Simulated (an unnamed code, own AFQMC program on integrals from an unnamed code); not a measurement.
# GeHO (doublet): quantum Monte Carlo beside coupled cluster at distance Ge1–O2 = 1.651 Å, cc-pVDZ, part 2 of 2

unnamed code, Gaussian basis, and an in-house AFQMC program on its integrals; all values are calculated; cc-pVDZ, frozen cores. Earlier steps stand in the parts before.

**9. CCSDT(Q) on UHF**

Contents of in.yaml:

```yaml
crystal:
  periodic: [false, false, false]
  atoms:
    - {symbol: Ge, position_ang: [0.000000, -0.040516, 0.285357]}
    - {symbol: O, position_ang: [0.000000, 0.097280, -1.360296]}
    - {symbol: H, position_ang: [0.000000, 1.375714, 1.027442]}
basis:
  gaussian: {orbitals: cc-pVDZ}
magnetization: {spin_polarized: true, initial_magnetization: 1}
correlation: {method: ccsdt_q, electrons: outside_noble_gas}
```

On the command line:

```bash
> dft run in.yaml --threads 1 --pin off --events-out ev --progress --plain --max-ram 1382MiB
```

The program printed, cut to the lines that bear on the results:

```text
Functional definition: HF
  name "HF"
  cite "Fock, Z. Phys. 61, 126 (1930) doi:10.1007/BF01340294"
  parent pbe
[...]
865 factors; integrals over basis functions are off by at most 1.9e-7 eV
[...]
mean field -58523.88684548 eV, -2150.7131726560 hartree, gradient 5.0e-6 eV, S^2 0.803076; 18 other end points of the search recorded, 0 dependent functions left out
determinant -58523.88684548 eV, -2150.7131726560 hartree, with singles and doubles -58531.37986776 eV, -2150.9885361458 hartree
determinant -58523.50066375 eV, -2150.6989807393 hartree, with singles and doubles -58531.28230929 eV, -2150.9849509385 hartree
determinant -58523.46204347 eV, -2150.6975614701 hartree, with singles and doubles -58531.37096752 eV, -2150.9882090680 hartree
determinant -58522.64304159 eV, -2150.6674637062 hartree, with singles and doubles -58529.21530511 eV, -2150.9089899358 hartree
[...]
determinant -58523.88684548 eV, -2150.7131726560 hartree, with singles and doubles -58531.42834337 eV, -2150.9903175917 hartree
determinant -58523.50066375 eV, -2150.6989807393 hartree, with singles and doubles -58531.36575884 eV, -2150.9880176529 hartree
determinant -58523.46204347 eV, -2150.6975614701 hartree, with singles and doubles -58531.38499085 eV, -2150.9887244161 hartree
15 core orbitals not correlated: weight in the atoms' cores, before any rotation towards them, 0.978 or more for the frozen orbitals, at most 0.023 for the correlated occupied ones
reference -58523.88684548 eV, -2150.7131726560 hartree; 6, 5 occupied and 25, 26 virtual orbitals, 865 factors
second order -6.40381149 eV of doubles, -0.00000000 eV of singles
cycle   1  -6.71322089 eV  change   -3.1e-1 eV  update   1.3e-1
[...]
cycle  25  -7.89787024 eV  change    6.8e-7 eV  update   7.6e-7
perturbative correction -0.06753575 eV, -0.0024818930 hartree
Total energy: -58531.85225146 eV, -2151.0058959268 hartree
```

It took 23 s on 1 thread of Intel Xeon Platinum 8488C (Sapphire Rapids), shared host; peak memory 0.28 GiB.

From the report: ⟨S²⟩ of the determinant 0.803 (pure doublet: 0.75); correlation -7.9654 eV; T1 0.105; largest double amplitude 0.14.

**10. Phaseless AFQMC, CISD trial on UHF**

It reads the integrals that the CCSD(T) run on this determinant wrote.

On the command line:

```bash
> afqmc ham --method phaseless --trial cisd --walkers 60 --populations 1 --least-time 40 --time-step 0.005 --steps-per-block 50 --equilibration-blocks 28 --max-blocks 300 --target-error 0.0004 --factor-cut 1e-05 --start spin_pure --seed 2015 --release-times 0.24,0.51,0.99,1.62,2.4 --release-step 0.03 --release-every 4 --taylor-order 6
```

The program printed:

```text
orbitals 31  electrons 6 5  factors 239 of 503
reference energy -2150.71316695 Eh
CCSD correlation -0.27714420 Eh in 18 cycles, weight of the determinant in the CISD state 0.7171
energy of the start -2150.988652 Eh
 block  time / (1/Eh)  mean weight  energy / Eh
     1     0.250  1.0002  -2150.985407
     2     0.500  0.9981  -2150.989819
     3     0.750  1.0040  -2150.995446
     4     1.000  1.0012  -2150.992263
     5     1.250  0.9996  -2150.989013
     6     1.500  1.0010  -2150.988723
     7     1.750  1.0002  -2150.991458
     8     2.000  0.9991  -2150.993734
     9     2.250  1.0000  -2150.992532
    10     2.500  1.0011  -2150.991496
    17     4.250  0.9992  -2151.005284
    25     6.250  0.9990  -2150.997769
    33     8.250  1.0029  -2151.001371
    41    10.250  0.9975  -2151.007648
    49    12.250  0.9989  -2150.998570
    57    14.250  0.9990  -2151.005560
    65    16.250  1.0005  -2150.986523
    73    18.250  0.9998  -2151.000206
    81    20.250  1.0012  -2150.992394
    89    22.250  1.0016  -2150.999304
    97    24.250  1.0017  -2151.004236
   105    26.250  1.0025  -2151.000789
   113    28.250  1.0003  -2151.002786
   121    30.250  1.0032  -2150.992740
   129    32.250  1.0022  -2151.005805
   137    34.250  1.0005  -2150.997978
   145    36.250  1.0010  -2150.998900
   153    38.250  1.0002  -2151.004802
   161    40.250  0.9983  -2150.990482
   169    42.250  1.0002  -2151.000784
   177    44.250  1.0005  -2150.991757
   185    46.250  0.9984  -2151.015204
   193    48.250  1.0021  -2150.994013
   201    50.250  0.9999  -2150.989530
   209    52.250  1.0022  -2150.991545
   217    54.250  0.9956  -2150.995274
   225    56.250  0.9999  -2150.996853
   233    58.250  0.9958  -2151.005080
   241    60.250  1.0000  -2150.997675
   249    62.250  1.0011  -2151.017407
   257    64.250  1.0011  -2150.998819
   265    66.250  1.0026  -2151.000370
   273    68.250  1.0031  -2150.986336
   281    70.250  0.9977  -2151.000983
   289    72.250  0.9957  -2151.007673
   297    74.250  0.9997  -2150.995068
   305    76.250  1.0000  -2150.999153
   313    78.250  1.0000  -2150.991867
   321    80.250  0.9980  -2151.033899
blocks merged  error / Eh  count
     1  0.000575  300
     2  0.000723  150
     4  0.000878  75
     8  0.001011  37
    16  0.000955  18
    32  0.000897  9
released: time / (1/Eh)  energy / Eh  error  mean overlap
  0.24  -2151.004033  0.001180  0.9861
  0.51  -2151.004420  0.001049  0.9756
  0.99  -2151.003833  0.001500  0.9740
  1.62  -2151.005243  0.001365  0.9661
  2.40  -2151.006994  0.001789  0.9312
energy -2151.002037 +/- 0.001011 Eh
```

Hardware: 1 thread of Intel Xeon Platinum 8488C (Sapphire Rapids), shared host.

Energy -58531.7472 ± 0.0275 eV. Caveats: constraint bias not in the error; error above the target.

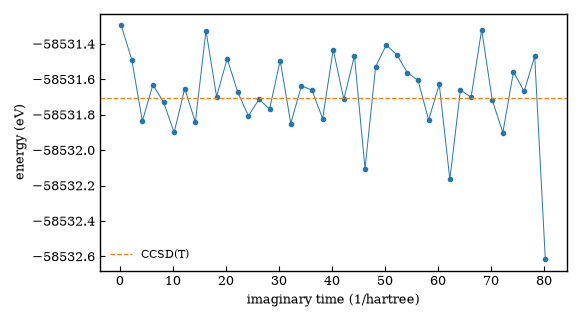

Block energies along the walk.

**11. Phaseless AFQMC, single-determinant trial on UHF**

It reads the integrals that the CCSD(T) run on this determinant wrote.

On the command line:

```bash
> afqmc ham --method phaseless --trial hf --walkers 120 --populations 1 --least-time 40 --time-step 0.005 --steps-per-block 20 --equilibration-blocks 112 --max-blocks 600 --target-error 0.0012000000000000001 --factor-cut 1e-05 --start spin_pure --seed 9516 --taylor-order 6
```

The program printed:

```text
orbitals 31  electrons 6 5  factors 239 of 503
reference energy -2150.71316695 Eh
CCSD correlation -0.27714420 Eh in 18 cycles, weight of the determinant in the CISD state 0.7171
energy of the start -2150.714348 Eh
 block  time / (1/Eh)  mean weight  energy / Eh
     1     0.100  1.0006  -2150.794411
     2     0.200  1.0031  -2150.837480
     3     0.300  1.0038  -2150.893467
     4     0.400  1.0012  -2150.927741
     5     0.500  1.0017  -2150.936823
     6     0.600  1.0037  -2150.942022
     7     0.700  0.9982  -2150.943830
     8     0.800  1.0012  -2150.947768
     9     0.900  1.0012  -2150.950625
    10     1.000  1.0010  -2150.935860
    18     1.800  0.9986  -2150.947201
    35     3.500  1.0012  -2150.966722
    52     5.200  1.0005  -2150.972862
    69     6.900  1.0014  -2150.978294
    86     8.600  1.0015  -2151.008333
   103    10.300  1.0009  -2151.019576
   120    12.000  0.9984  -2150.965902
   137    13.700  1.0028  -2151.059247
   154    15.400  0.9993  -2151.047031
   171    17.100  0.9989  -2151.047610
   188    18.800  1.0027  -2150.955995
   205    20.500  0.9991  -2150.968442
   222    22.200  0.9997  -2151.084347
   239    23.900  0.9988  -2151.031514
   256    25.600  1.0025  -2151.006620
   273    27.300  1.0032  -2151.010829
   290    29.000  0.9961  -2150.954148
   307    30.700  1.0004  -2150.990372
   324    32.400  1.0021  -2151.005290
   341    34.100  1.0003  -2151.068510
   358    35.800  1.0011  -2150.989117
   375    37.500  0.9993  -2151.010341
   392    39.200  1.0011  -2151.009254
   409    40.900  0.9978  -2150.975599
   426    42.600  0.9996  -2150.961908
   443    44.300  1.0012  -2150.975131
   460    46.000  1.0004  -2151.014780
   477    47.700  1.0002  -2150.982590
   494    49.400  1.0007  -2151.042061
   511    51.100  1.0008  -2151.024058
   528    52.800  1.0012  -2151.028093
   545    54.500  1.0029  -2151.057005
   562    56.200  0.9997  -2151.008635
   579    57.900  0.9974  -2150.949664
   596    59.600  1.0011  -2151.069596
   613    61.300  0.9994  -2151.050530
   630    63.000  1.0000  -2151.010927
   647    64.700  0.9982  -2151.029555
   664    66.400  1.0013  -2150.994191
   681    68.100  0.9991  -2150.968740
   698    69.800  1.0000  -2151.068684
blocks merged  error / Eh  count
     1  0.001289  600
     2  0.001723  300
     4  0.002211  150
     8  0.002808  75
    16  0.003390  37
    32  0.004473  18
    64  0.004100  9
energy -2151.004103 +/- 0.004473 Eh
```

Energy -58531.8035 ± 0.1217 eV. The run doesn't count as converged. Caveats: constraint bias not in the error; error not settled; error above the target.

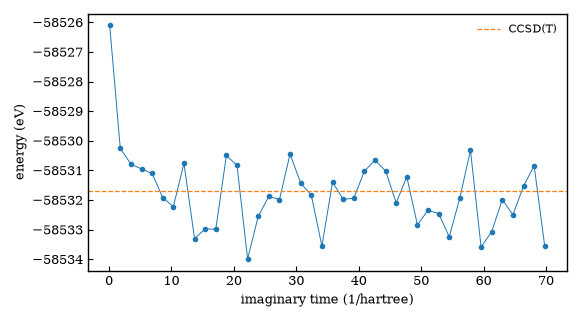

Block energies along the walk.

**12. All levels side by side**

On the UHF determinant, counted from CCSDT(Q) (a yardstick, not exact):

| level | energy (eV) | from CCSDT(Q) (kcal/mol) | statistical error (kcal/mol) |
| --- | --- | --- | --- |
| HF | -58523.8867 | +183.69 |  |
| MP2 | -58530.2905 | +36.02 |  |
| CCSD | -58531.4282 | +9.78 |  |
| CCSD(T) | -58531.7036 | +3.43 |  |
| CCSDT(Q) | -58531.8523 | 0.00 |  |
| Phaseless AFQMC, CISD trial, step 0.005, 60 walkers | -58531.7472 | +2.42 | 0.63 |

The functionals' totals stand on their own zeros and serve differences with other points: PBE -58568.343 eV; r2SCAN -58577.587 eV; PBE0 -58569.417 eV; B3LYP -58580.120 eV; wB97M-V -58574.977 eV; B2PLYP -58565.798 eV.

**13. Results**

What follows sums up all 2 parts.

| quantity | value |
| --- | --- |
| CCSD(T) on UHF from CCSDT(Q) | +3.43 kcal/mol |
| Phaseless AFQMC, CISD trial on UHF from CCSDT(Q) | +2.42 ± 0.63 kcal/mol |

**Reading.** On UHF the phaseless walk with the CISD trial lies +2.42 kcal/mol from CCSDT(Q), 4 times its error bar. Error bars are statistical and leave out the constraint, the time step and what remains of the start.
